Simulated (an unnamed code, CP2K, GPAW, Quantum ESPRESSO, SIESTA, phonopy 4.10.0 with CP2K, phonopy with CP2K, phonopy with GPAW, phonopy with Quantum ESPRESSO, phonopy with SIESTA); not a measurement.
# HfO2 (Fm-3m): zone-centre modes from displaced atoms, part 3 of 3

Is this structure of HfO2 (Fm-3m) stable at the zone centre, and do the programs agree?

Quantum ESPRESSO 7.5; DFT LDA, scalar-relativistic, plane waves, PseudoDojo norm-conserving pseudopotentials (first level; the others are named where they enter).

So far, highest optical zone-centre mode (no LO-TO term) (cm⁻¹): step 5 (force constants by phonopy, Quantum ESPRESSO LDA (own cell)) 611; step 7 (force constants by phonopy, GPAW LDA szp(dzp)) 671; step 10 (force constants by phonopy, SIESTA LDA SZP) 630.

## Step 13: Force constants by phonopy, CP2K GFN1-xTB

Level of this step: GFN1-xTB tight binding, periodic (phonopy 4.10.0 with CP2K).

phonons.py

```python
import numpy as np
import phonopy

ph = phonopy.load('phonopy_disp.yaml', produce_fc=False, is_nac=False)
f = np.load('forces.npy')
ph.forces = f - f.mean(axis=1, keepdims=True)
ph.produce_force_constants()
ph.symmetrize_force_constants()
ph.run_qpoints([[0, 0, 0]])
print('THz', np.round(ph.qpoints.frequencies[0], 3))
ph.set_irreps([0, 0, 0], degeneracy_tolerance=0.05)
ph.show_irreps()
```

The run is started by

```console
$ python phonons.py
```

Output:

```text
THz [ 0.     0.     0.     4.605  4.605  4.605 16.417 16.417 16.417]

-------------------------------
  Irreducible representations
-------------------------------
q-point: [0. 0. 0.]
Point group: m-3m
Point group at q-point: m-3m

Original rotation matrices:

     1         2         3         4         5         6
 --------  --------  --------  --------  --------  --------
  1  0  0  -1  0  0   1  1  1  -1 -1 -1   0  1  0   0 -1  0
  0  1  0   0 -1  0   0  0 -1   0  0  1   1  0  0  -1  0  0
  0  0  1   0  0 -1  -1  0  0   1  0  0  -1 -1 -1   1  1  1

     7         8         9        10        11        12
 --------  --------  --------  --------  --------  --------
[...]
13        14        15        16        17        18
 --------  --------  --------  --------  --------  --------
[...]
37        38        39        40        41        42
[...]
43        44        45        46        47        48
[...]
Transformation matrix:

 0.000  0.500  0.500
 0.500  0.000  0.500
 0.500  0.500  0.000

[...]
C4        S4       C4^2       sgh       C2        sgd
[...]
C4^2       sgh       C2        sgd       C3        S6
[...]
C2        sgd       C3        S6        C4        S4
[...]
C3        S6        C2        sgd       C3        S6
[...]
C4        S4        C3        S6        C4        S4
[...]
C3        S6        C2        sgd       C3        S6
 --------  --------  --------  --------  --------  --------
[...]
C2        sgd       C3        S6        C4        S4
 --------  --------  --------  --------  --------  --------
[...]
0  0 -1   0  0  1   0  0 -1   0  0  1   0  0 -1   0  0  1
  0 -1  0   0  1  0  -1  0  0   1  0  0   0  1  0   0 -1  0

Character table:

  1 (  -0.000): T1u
    ( 3,   0.0) ( 3, 180.0) ( 1,   0.0) ( 1, 180.0) ( 1, 180.0) ( 1,   0.0)
    ( 1,   0.0) ( 1, 180.0) ( 1, 180.0) ( 1,   0.0) ( 1, 180.0) ( 1,   0.0)
    ( 1, 180.0) ( 1,   0.0) ( 1, 180.0) ( 1,   0.0) ( 0,   0.0) ( 0,   0.0)
[...]
4 (   4.605): T1u
[...]
7 (  16.417): T2g
[...]
( 0,   0.0) ( 0,   0.0) ( 1,   0.0) ( 1,   0.0) ( 0,   0.0) ( 0,   0.0)
    ( 1,   0.0) ( 1,   0.0) ( 0,   0.0) ( 0,   0.0) ( 1, 180.0) ( 1, 180.0)
```

Worked out from the results:

```
highest optical zone-centre mode (no LO-TO term) : 547.6 cm⁻¹
lowest optical zone-centre mode                  : 153.6 cm⁻¹
```

No LO-TO term; unit eigenvectors of the mass-weighted matrix. The modes at Γ (shares of kinetic energy by element, %):

```
mode  frequency (cm⁻¹)  symmetry  Hf %  O %
   1               0.0       T1u    85   15
   2               0.0       T1u    85   15
   3               0.0       T1u    85   15
   4             153.6       T1u    15   85
   5             153.6       T1u    15   85
   6             153.6       T1u    15   85
   7             547.6       T2g     0  100
   8             547.6       T2g     0  100
   9             547.6       T2g     0  100
```

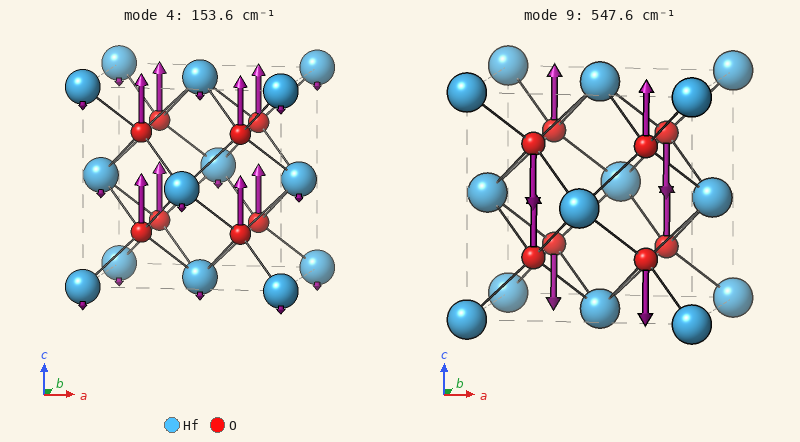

Displacement patterns of modes 4 and 9 at Γ; arrows are exaggerated. Some periodic images of atoms are drawn too.

The highest optical mode goes from 611 cm⁻¹ in the first level to 548 cm⁻¹ in the same cell, which was relaxed with LDA and not with GFN1-xTB.

## Step 14: Side by side: Quantum ESPRESSO LDA PseudoDojo 72 (own cell) and CP2K GFN1-xTB

Worked out from the results:

| Item | Value |
| --- | --- |
| root-mean-square difference | 87.26 cm⁻¹ |
| largest difference | 105.7 cm⁻¹ |

Optical modes, paired by symmetry label. Frequencies side by side, by row:

| q (reciprocal lattice) | mode | Quantum ESPRESSO LDA PseudoDojo 72 (own cell) (cm⁻¹) | CP2K GFN1-xTB (cm⁻¹) |
| --- | --- | --- | --- |
| 0 0 0 | 4 | 259.3 | 153.6 |
| 0 0 0 | 5 | 259.3 | 153.6 |
| 0 0 0 | 6 | 259.3 | 153.6 |
| 0 0 0 | 7 | 611.4 | 547.6 |
| 0 0 0 | 8 | 611.4 | 547.6 |
| 0 0 0 | 9 | 611.4 | 547.6 |

The largest difference on the solved modes is 105.7 cm⁻¹, 17 % of the first level's highest frequency, on a mode that goes from 259 to 154 cm⁻¹.

## Step 15: All levels side by side

Results are set side by side.

Optical modes at the zone centre, no LO-TO term. Levels:

```csv
level,volume (Å³/atom),highest (cm⁻¹),median (cm⁻¹),lowest optical (cm⁻¹),imaginary modes
Quantum ESPRESSO LDA PseudoDojo 72 (own cell),10.18,611.4,435.3,259.3,0
GPAW LDA szp(dzp),10.18,671.5,493.7,316,0
SIESTA LDA SZP,10.18,629.6,446.4,263.2,0
CP2K GFN1-xTB,10.18,547.6,350.6,153.6,0
```

The highest mode spans 547.6 to 671.5 cm⁻¹ over the rows.

## Step 16: Outcome

| Quantity | Value |
| --- | --- |
| space group after relaxation | Fm-3m |
| highest and lowest optical mode, Quantum ESPRESSO LDA PseudoDojo 72 (own cell) | 611 and 259 cm⁻¹ |
| highest and lowest optical mode, GPAW LDA szp(dzp) | 672 and 316 cm⁻¹ |
| highest and lowest optical mode, SIESTA LDA SZP | 630 and 263 cm⁻¹ |
| highest and lowest optical mode, CP2K GFN1-xTB | 548 and 154 cm⁻¹ |
| highest optical zone-centre mode (no LO-TO term) (first level) | 611.4 cm⁻¹ |

With Quantum ESPRESSO LDA the optical modes of HfO2 at the zone centre run from 259 to 611 cm⁻¹, so it is stable at Γ. Without the LO-TO term the highest polar mode is the transverse one. In the first level's cell, SIESTA LDA SZP misses Quantum ESPRESSO LDA PseudoDojo 72 by 2.2 %, and CP2K GFN1-xTB, the farthest of those kept, misses it by 14 % of its highest frequency (root mean square). Of the further levels GPAW LDA szp(dzp) and SIESTA LDA SZP stand closest, 7.8 % apart by the same measure. The forces of GPAW LDA szp(dzp) don't sum to zero, a ripple of the grid, which takes part in the differences above. Run on this crystal but set aside and not shown: SIESTA LDA SZP (a grid too coarse for forces; it missed the first level by 270 % in the root mean square). No row of the table has an imaginary mode at the zone centre; other wavevectors were not solved. No LO-TO term was added to the displaced-cell results, so polar modes near Γ lack their splitting. Fitted and semiempirical models are trusted only near the systems that they were fitted to. These are harmonic frequencies at zero temperature: anharmonic shifts and linewidths and thermal expansion are left out. Spin-orbit coupling is left out, which can matter for the heavy elements here. The unnamed code's run uses PAW files made for PBE under another functional.

Measured cost of this study's runs, whether or not they are used above (HfO2, 3 atoms), on shared hosts:

| program | run | level | k-mesh | cutoff | basis | supercell | hardware | wall time |
| --- | --- | --- | --- | --- | --- | --- | --- | --- |
| unnamed code | SCF | LDA | 6×6×6 | 420 eV | – | – | 4 threads of Arm Neoverse V2 | 0.48 s |

[Host names and launcher messages were left out of these logs when they were recorded.]

[Logs are printed without paths, hosts, clocks, repeated set-up lines and the standing remarks that a program may print on its own settings, such as how far it seeks lower states.]

[Hosts, paths, dates, database ids (printed as entryN), source tags and the programs' standing remarks are cut or masked in the printed files.]
